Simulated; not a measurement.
# La on the Ga site in GaN: how the atoms around it move

La on the Ga site in GaN, a crystal with space group P6₃mc: charge state +1, in a supercell of 72 atoms whose total spin moment was set to 1 μB. The atoms were relaxed with r²SCAN.

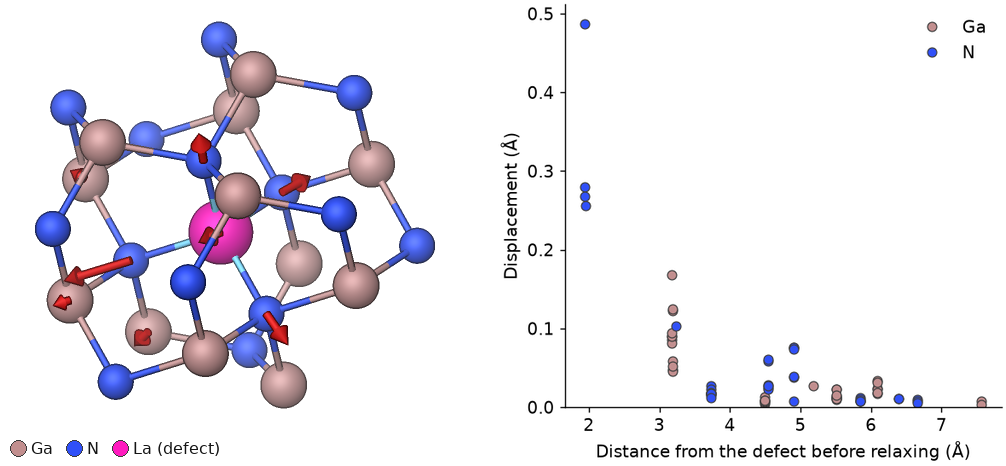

Left: the surroundings of the defect before relaxing, with arrows 3 times as long as the displacements. Right: how far each other atom moves.

The nearest neighbours of the La atom are four N. Their distance from it grows from 1.95 to 2.28 Å on average. La itself leaves the site's centre by 0.19 Å. The largest displacement of another atom is 0.49 Å; beyond 4.8 Å, half the shortest distance between a defect and its periodic image, no atom moves by more than 0.08 Å.

The run (relaxation of atoms, r2SCAN, spin-polarised, LaGa35N36, 72 atoms, charge +1, k-mesh 1×1×1, cutoff 500 eV) took 16 min on 4 threads of Arm Neoverse V1, shared host.
